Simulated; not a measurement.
**BCO (doublet): correlated methods under varied settings at distance C1–B2 = 1.375 Å**

What do other methods and options give for BCO (doublet) at this geometry, and how long do they take?

Method: the settings change from run to run; program: unnamed code, Gaussian basis.

19 further runs of the same task are left out: 2 for a known fault of the program, 1 for a mislabelled method, 11 that didn't finish, 5 set aside as unsound or not needed.

## Step 1: The system

The geometry derives from a PBE0/def2-TZVP stationary point (not a proven minimum). One bond is set to the value named and the two fragments are kept rigid.

3 atoms, charge 0, spin multiplicity 2.

Atoms are counted from 1 here; the program's logs count them from 0.

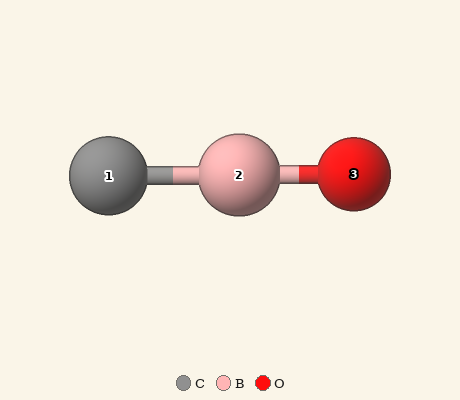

The structure; carbon grey, boron pink, oxygen red; atoms are numbered from 1 in the order of the file.

## Step 2: MP2 on ROHF/6-31G

Input file in.yaml:

```yaml
crystal:
  periodic: [false, false, false]
  atoms:
    - {symbol: C, position_ang: [0.000000, 0.000000, 1.319300]}
    - {symbol: B, position_ang: [0.000000, 0.000000, -0.055700]}
    - {symbol: O, position_ang: [0.000000, 0.000000, -1.263600]}
basis:
  gaussian: {orbitals: 6-31G}
magnetization: {spin_polarized: false, initial_magnetization: 1}
correlation: {method: mp2, electrons: all}
```

Command:

```console
$ dft run in.yaml --threads 1 --pin off --events-out ev --progress --plain --max-ram 2393MiB
```

Output:

```text
Functional definition: HF
  name "HF"
  cite "Fock, Z. Phys. 61, 126 (1930) doi:10.1007/BF01340294"
  parent pbe
  exchange = exact_x
  correlation = 0
328 factors; integrals over basis functions are off by at most 1.1e-4 eV
mean field evaluation 1: about -3728.8432 eV, gradient 4.1e1 eV
mean field evaluation 2: about -3729.0092 eV, gradient 4.1e1 eV
mean field evaluation 4: about -3733.1461 eV, gradient 5.3e0 eV
mean field evaluation 8: about -3733.3455 eV, gradient 4.8e-1 eV
mean field evaluation 16: about -3733.3486 eV, gradient 2.8e-6 eV
mean field evaluation 32: about -3733.3486 eV, gradient 1.2e-2 eV
mean field evaluation 64: about -3728.1204 eV, gradient 1.8e1 eV
mean field -3733.34861824 eV, -137.1980311658 hartree, gradient 2.8e-6 eV, S^2 0.750000; 7 other end points of the search recorded, 0 dependent functions left out
mean field evaluation 96: about -3733.4106 eV, gradient 3.1e-4 eV
unrestricted determinant -3733.87512962 eV, -137.2173801022 hartree, S^2 1.4613
reference -3733.34861824 eV, -137.1980311658 hartree; 10, 9 occupied and 17, 18 virtual orbitals, 328 factors
second order -6.43052983 eV of doubles, -0.02356076 eV of singles
Total energy: -3739.80270884 eV, -137.4352146204 hartree
```

It took 0.42 s on 1 thread of Intel Xeon Platinum 8488C, shared host.

## Step 3: CASSCF(7,5)/cc-pVDZ

in.yaml, as its differences from that of step 2:

```diff
@@ -7,4 +7,5 @@
 basis:
-  gaussian: {orbitals: 6-31G}
+  gaussian: {orbitals: cc-pVDZ}
 magnetization: {spin_polarized: false, initial_magnetization: 1}
-correlation: {method: mp2, electrons: all}
+correlation: {active_space: {window: {electrons: 7, orbitals: 5}}}
+output: {forces: true}
```

Launched as before.

Output, cut to the lines that bear on the results:

```text
Functional definition: HF
  name "HF"
  cite "Fock, Z. Phys. 61, 126 (1930) doi:10.1007/BF01340294"
  parent pbe
[...]
393 factors; integrals over basis functions are off by at most 1.3e-3 eV
[...]
mean field -3735.21443379 eV, -137.2665986226 hartree, gradient 1.6e-6 eV, S^2 0.750000; 6 other end points of the search recorded, 0 dependent functions left out
reference -3735.21443379 eV, -137.2665986226 hartree; 10, 9 occupied and 32, 33 virtual orbitals, 393 factors
state -3736.20028299 eV, -137.3028279125 hartree
[...]
Total energy: -3736.20028299 eV, -137.3028279125 hartree
Atom 0 at     0.000000     0.000000     1.319300 Å, force    -0.000000     0.000000     7.014960 eV/Å
Atom 1 at     0.000000     0.000000    -0.055700 Å, force     0.000000    -0.000000    -6.943584 eV/Å
Atom 2 at     0.000000     0.000000    -1.263600 Å, force     0.000000     0.000000    -0.071376 eV/Å
Dipole moment:     0.000000    -0.000000     0.087401 e Å
```

It took 1.3 s on 1 thread of Intel Xeon Platinum 8488C, shared host.

From the report: 50 determinants; active occupations 2.00, 1.99, 1.92, 1.01, 0.08.

## Step 4: CASCI(11,6)/6-31G

in.yaml, as its differences from that of step 3:

```diff
@@ -7,5 +7,4 @@
 basis:
-  gaussian: {orbitals: cc-pVDZ}
+  gaussian: {orbitals: 6-31G}
 magnetization: {spin_polarized: false, initial_magnetization: 1}
-correlation: {active_space: {window: {electrons: 7, orbitals: 5}}}
-output: {forces: true}
+correlation: {active_space: {window: {electrons: 11, orbitals: 6}, fixed_orbitals: true, states: [{multiplicity: 2, weights: [1, 1, 1, 1]}], root: 3}}
```

The command is unchanged.

Output, cut to the lines that bear on the results:

```text
Functional definition: HF
  name "HF"
  cite "Fock, Z. Phys. 61, 126 (1930) doi:10.1007/BF01340294"
  parent pbe
[...]
543 factors; integrals over basis functions are off by at most 1.1e-7 eV
[...]
mean field -3733.34875951 eV, -137.1980363572 hartree, gradient 2.8e-6 eV, S^2 0.750000; 7 other end points of the search recorded, 0 dependent functions left out
reference -3733.34875951 eV, -137.1980363572 hartree; 10, 9 occupied and 17, 18 virtual orbitals, 543 factors
state -3733.34875951 eV, -137.1980363572 hartree
state -3731.65272208 eV, -137.1357081315 hartree
state -3724.33922764 eV, -136.8669421680 hartree
state -3723.37247022 eV, -136.8314144881 hartree
Total energy: -3723.37247022 eV, -136.8314144881 hartree
```

It took 0.39 s on 1 thread of Intel Xeon Platinum 8488C, shared host.

From the report: 2 determinants; active occupations (of the averaged states) 2.00, 2.00, 1.75, 1.75, 1.75, 1.75.

## Step 5: MRCISD+Q(relaxed)(1,2)/STO-3G

Input file in.yaml:

```yaml
crystal:
  periodic: [false, false, false]
  atoms:
    - {symbol: C, position_ang: [0.000000, 0.000000, 1.319300]}
    - {symbol: B, position_ang: [0.000000, 0.000000, -0.055700]}
    - {symbol: O, position_ang: [0.000000, 0.000000, -1.263600]}
basis:
  gaussian: {orbitals: STO-3G}
magnetization: {spin_polarized: false, initial_magnetization: 1}
correlation: {method: fic_mrcisd_q_relaxed, electrons: valence, active_space: {window: {electrons: 1, orbitals: 2}}}
```

Launched as before.

Output, cut to the lines that bear on the results:

```text
Functional definition: HF
  name "HF"
  cite "Fock, Z. Phys. 61, 126 (1930) doi:10.1007/BF01340294"
  parent pbe
[...]
204 factors; integrals over basis functions are off by at most 3.4e-5 eV
[...]
mean field -3685.40899920 eV, -135.4362826608 hartree, gradient 2.2e-6 eV, S^2 0.750000; 6 other end points of the search recorded, 0 dependent functions left out
reference -3685.40899920 eV, -135.4362826608 hartree; 10, 9 occupied and 5, 6 virtual orbitals, 204 factors
state -3685.40899920 eV, -135.4362826608 hartree
contracted CI cycle   1: correlation 0.00000000 eV, 0.0000000000 hartree, residual 1.48e1 eV
contracted CI cycle   2: correlation -3.80182710 eV, -0.1397145688 hartree, residual 3.70e0 eV
contracted CI cycle   3: correlation -4.20389789 eV, -0.1544903981 hartree, residual 1.54e0 eV
contracted CI cycle   4: correlation -4.28425505 eV, -0.1574434692 hartree, residual 5.95e-1 eV
contracted CI cycle   5: correlation -4.29358352 eV, -0.1577862842 hartree, residual 2.62e-1 eV
contracted CI cycle   6: correlation -4.29541434 eV, -0.1578535654 hartree, residual 1.23e-1 eV
contracted CI cycle   7: correlation -4.29592497 eV, -0.1578723309 hartree, residual 6.33e-2 eV
contracted CI cycle   8: correlation -4.29603805 eV, -0.1578764864 hartree, residual 2.68e-2 eV
contracted CI cycle   9: correlation -4.29605634 eV, -0.1578771584 hartree, residual 1.14e-2 eV
contracted CI cycle  10: correlation -4.29606007 eV, -0.1578772957 hartree, residual 5.75e-3 eV
contracted CI cycle  11: correlation -4.29606093 eV, -0.1578773271 hartree, residual 2.39e-3 eV
contracted CI cycle  12: correlation -4.29606109 eV, -0.1578773329 hartree, residual 1.07e-3 eV
state -3685.40899920 eV, -135.4362826608 hartree; corrected -3690.23996593 eV, -135.6138174134 hartree
WARN: 1 active orbitals are nearly empty or full. The corrections depend on them more than the energy does, and are more stable in an active space without them
Total energy: -3690.23996593 eV, -135.6138174134 hartree
```

Run time: 0.54 s. Hardware: 1 thread of Intel Xeon Platinum 8488C, shared host.

From the report: 1 determinant; active occupations 1.00, 0.00. The report marks this result as in doubt.

## Step 6: CCSD(T) on ROHF/cc-pVDZ

Input file in.yaml:

```yaml
crystal:
  periodic: [false, false, false]
  atoms:
    - {symbol: C, position_ang: [0.000000, 0.000000, 1.319300]}
    - {symbol: B, position_ang: [0.000000, 0.000000, -0.055700]}
    - {symbol: O, position_ang: [0.000000, 0.000000, -1.263600]}
basis:
  gaussian: {orbitals: cc-pVDZ}
magnetization: {spin_polarized: false, initial_magnetization: 1}
correlation: {method: ccsd_t, electrons: outside_noble_gas}
scf: {lower_state_search: off}
```

Same command.

Output, cut to the lines that bear on the results:

```text
Functional definition: HF
  name "HF"
  cite "Fock, Z. Phys. 61, 126 (1930) doi:10.1007/BF01340294"
  parent pbe
[...]
393 factors; integrals over basis functions are off by at most 1.3e-3 eV
[...]
mean field -3735.21443379 eV, -137.2665986226 hartree, gradient 1.6e-6 eV, S^2 0.750000; 0 other end points of the search recorded, 0 dependent functions left out
3 core orbitals not correlated: weight in the atoms' cores, before any rotation towards them, 1.000 or more for the frozen orbitals, at most 0.000 for the correlated occupied ones
reference -3735.21443379 eV, -137.2665986226 hartree; 7, 6 occupied and 32, 33 virtual orbitals, 393 factors
second order -9.06289600 eV of doubles, -0.06388795 eV of singles
cycle   1  -9.13845743 eV  change   -1.0e-2 eV  update   1.4e-1
[...]
cycle  15  -9.75363338 eV  change   -3.3e-7 eV  update   2.8e-6
perturbative correction -0.38742650 eV, -0.0142376612 hartree
Total energy: -3745.35549367 eV, -137.6392756994 hartree
Checks for a lower state left out: stability, starts, cluster_reference, orbital_swaps, neighbouring_geometries, increment
```

Run time: 0.91 s. Hardware: 1 thread of Intel Xeon Platinum 8488C, shared host.

From the report: correlation -10.1411 eV; T1 0.035; largest double amplitude 0.10.

## Step 7: MP2 on ROHF/cc-pVDZ

in.yaml, as its differences from that of step 6:

```diff
@@ -9,3 +9,3 @@
 magnetization: {spin_polarized: false, initial_magnetization: 1}
-correlation: {method: ccsd_t, electrons: outside_noble_gas}
-scf: {lower_state_search: off}
+correlation: {method: mp2, electrons: outside_noble_gas}
+output: {forces: true}
```

The command is unchanged.

Output, cut to the lines that bear on the results:

```text
Functional definition: HF
  name "HF"
  cite "Fock, Z. Phys. 61, 126 (1930) doi:10.1007/BF01340294"
  parent pbe
[...]
393 factors; integrals over basis functions are off by at most 1.3e-3 eV
[...]
mean field -3735.21443379 eV, -137.2665986226 hartree, gradient 1.6e-6 eV, S^2 0.750000; 6 other end points of the search recorded, 0 dependent functions left out
unrestricted determinant -3735.76050282 eV, -137.2866662893 hartree, S^2 1.4506
3 core orbitals not correlated: weight in the atoms' cores, before any rotation towards them, 1.000 or more for the frozen orbitals, at most 0.000 for the correlated occupied ones
reference -3735.21443379 eV, -137.2665986226 hartree; 7, 6 occupied and 32, 33 virtual orbitals, 393 factors
second order -9.06289600 eV of doubles, -0.06388795 eV of singles
[...]
Total energy: -3744.34121774 eV, -137.6020017461 hartree
Atom 0 at     0.000000     0.000000     1.319300 Å, force     0.000000     0.000000     7.904866 eV/Å
Atom 1 at     0.000000     0.000000    -0.055700 Å, force    -0.000000    -0.000000    -6.016602 eV/Å
Atom 2 at     0.000000     0.000000    -1.263600 Å, force     0.000000     0.000000    -1.888264 eV/Å
Dipole moment:    -0.000000     0.000000     0.024932 e Å
```

It took 1.3 s on 1 thread of Intel Xeon Platinum 8488C, shared host.

## Step 8: CASSCF(3,2)/cc-pVDZ

in.yaml, as its differences from that of step 7:

```diff
@@ -9,3 +9,6 @@
 magnetization: {spin_polarized: false, initial_magnetization: 1}
-correlation: {method: mp2, electrons: outside_noble_gas}
+hamiltonian: {pseudopotentials: {relativity: scalar}}
+correlation: {active_space: {window: {electrons: 3, orbitals: 2}}}
+accuracy: high
+scf: {lower_state_search: off}
 output: {forces: true}
```

The command is unchanged.

Output, cut to the lines that bear on the results:

```text
Functional definition: HF
  name "HF"
  cite "Fock, Z. Phys. 61, 126 (1930) doi:10.1007/BF01340294"
  parent pbe
[...]
806 factors; integrals over basis functions are off by at most 3.0e-9 eV
[...]
mean field -3737.10942874 eV, -137.3362384026 hartree, gradient 1.8e-8 eV, S^2 0.750000; 0 other end points of the search recorded, 0 dependent functions left out
reference -3737.10942874 eV, -137.3362384026 hartree; 10, 9 occupied and 32, 33 virtual orbitals, 806 factors
state -3737.10942874 eV, -137.3362384026 hartree
[...]
Total energy: -3737.10942874 eV, -137.3362384026 hartree
Relativity: scalar
Atom 0 at     0.000000     0.000000     1.319300 Å, force     0.000000    -0.000000     8.432448 eV/Å
Atom 1 at     0.000000     0.000000    -0.055700 Å, force    -0.000000    -0.000000   -10.367959 eV/Å
Atom 2 at     0.000000     0.000000    -1.263600 Å, force     0.000000     0.000000     1.935511 eV/Å
Dipole moment:     0.000000     0.000000     0.269114 e Å
Checks for a lower state left out: stability, starts, cluster_reference, orbital_swaps, neighbouring_geometries, increment
```

Run time: 0.63 s. Hardware: 1 thread of Intel Xeon Platinum 8488C, shared host.

From the report: 2 determinants; active occupations 2.00, 1.00. With so small a space the active step adds no correlation: the energy is the mean field's.

## Step 9: NEVPT4(SD)(7,6)/6-31G

Input file in.yaml:

```yaml
crystal:
  periodic: [false, false, false]
  atoms:
    - {symbol: C, position_ang: [0.000000, 0.000000, 1.319300]}
    - {symbol: B, position_ang: [0.000000, 0.000000, -0.055700]}
    - {symbol: O, position_ang: [0.000000, 0.000000, -1.263600]}
basis:
  gaussian: {orbitals: 6-31G}
magnetization: {spin_polarized: false, initial_magnetization: 1}
correlation: {method: fic_nevpt4_sd, electrons: valence, active_space: {window: {electrons: 7, orbitals: 6}}}
scf: {lower_state_search: off}
```

The command is unchanged.

Output, cut to the lines that bear on the results:

```text
Functional definition: HF
  name "HF"
  cite "Fock, Z. Phys. 61, 126 (1930) doi:10.1007/BF01340294"
  parent pbe
[...]
328 factors; integrals over basis functions are off by at most 1.1e-4 eV
[...]
mean field -3733.34861824 eV, -137.1980311658 hartree, gradient 2.8e-6 eV, S^2 0.750000; 0 other end points of the search recorded, 0 dependent functions left out
reference -3733.34861824 eV, -137.1980311658 hartree; 10, 9 occupied and 17, 18 virtual orbitals, 328 factors
state -3735.55238376 eV, -137.2790180550 hartree
state -3735.55238376 eV, -137.2790180550 hartree; corrected -3740.11610044 eV, -137.4467315494 hartree
Total energy: -3740.11610044 eV, -137.4467315494 hartree
Checks for a lower state left out: stability, starts, cluster_reference, orbital_swaps, neighbouring_geometries, increment
```

Run time: 1.1 s. Hardware: 1 thread of Intel Xeon Platinum 8488C, shared host.

From the report: 150 determinants; active occupations 2.00, 1.95, 1.93, 1.01, 0.07, 0.04.

## Step 10: MP2 on UHF/6-31G

Input file in.yaml:

```yaml
crystal:
  periodic: [false, false, false]
  atoms:
    - {symbol: C, position_ang: [0.000000, 0.000000, 1.319300]}
    - {symbol: B, position_ang: [0.000000, 0.000000, -0.055700]}
    - {symbol: O, position_ang: [0.000000, 0.000000, -1.263600]}
basis:
  gaussian: {orbitals: 6-31G}
magnetization: {spin_polarized: true, initial_magnetization: 1}
correlation: {method: mp2, electrons: outside_noble_gas}
accuracy: high
scf: {lower_state_search: light}
output: {forces: true}
```

Launched as before.

Output, cut to the lines that bear on the results:

```text
Functional definition: HF
  name "HF"
  cite "Fock, Z. Phys. 61, 126 (1930) doi:10.1007/BF01340294"
  parent pbe
[...]
578 factors; integrals over basis functions are off by at most 2.7e-9 eV
[...]
mean field -3733.87527472 eV, -137.2173854342 hartree, gradient 2.6e-8 eV, S^2 1.461261; 15 other end points of the search recorded, 0 dependent functions left out
3 core orbitals not correlated: weight in the atoms' cores, before any rotation towards them, 1.000 or more for the frozen orbitals, at most 0.000 for the correlated occupied ones
reference -3733.87527472 eV, -137.2173854342 hartree; 7, 6 occupied and 17, 18 virtual orbitals, 578 factors
second order -5.97624641 eV of doubles, -0.00000000 eV of singles
[...]
WARN: the results are in doubt because the forces break the atoms' symmetry
Total energy: -3739.85152112 eV, -137.4370084389 hartree
Atom 0 at     0.000000     0.000000     1.319300 Å, force    -0.000000    -0.033596     7.148679 eV/Å
Atom 1 at     0.000000     0.000000    -0.055700 Å, force     0.000000     0.071840    -4.087095 eV/Å
Atom 2 at     0.000000     0.000000    -1.263600 Å, force    -0.000000    -0.038244    -3.061583 eV/Å
Dipole moment:     0.000000     0.026908     0.255727 e Å
In doubt: the forces break the atoms' symmetry
```

Wall time 2.4 s (1 thread of Intel Xeon Platinum 8488C, shared host).

From the report: ⟨S²⟩ of the determinant 1.461 (pure doublet: 0.75). The determinant is far from a pure spin state, so its energy mixes those of several spin states (harmless only where they are near-degenerate, as at dissociation). The program marks this result as in doubt; its last lines say why.

## Step 11: All runs side by side

 † marks a result that the program doubts.

```tsv
level	correlated	functions	energy (eV)	time
MP2 on ROHF/6-31G	all	27	-3739.8027	0.42 s
CASSCF(7,5)/cc-pVDZ		42	-3736.2003	1.3 s
CASCI(11,6)/6-31G (excited root 3 of an average)		27	-3723.3725	0.39 s
MRCISD+Q(relaxed)(1,2)/STO-3G †	valence	15	-3690.2400	0.54 s
CCSD(T) on ROHF/cc-pVDZ	outside noble gas	42	-3745.3555	0.91 s
MP2 on ROHF/cc-pVDZ	outside noble gas	42	-3744.3412	1.3 s
CASSCF(3,2)/cc-pVDZ (relativity set)		42	-3737.1094	0.63 s
NEVPT4(SD)(7,6)/6-31G	valence	27	-3740.1161	1.1 s
MP2 on UHF/6-31G †	outside noble gas	27	-3739.8515	2.4 s
```

## Step 12: What came out

| quantity | value |
| --- | --- |
| runs | 9 |
| quickest | CASCI(11,6)/6-31G (excited root 3 of an average), 0.39 s |
| slowest | MP2 on UHF/6-31G †, 2.4 s |

In words: Total energies in different bases, with other cores or another treatment of relativity can't be set against each other. MP2 on UHF/6-31G † took 6 times as long as CASCI(11,6)/6-31G (excited root 3 of an average); the jobs differ in more than the method.
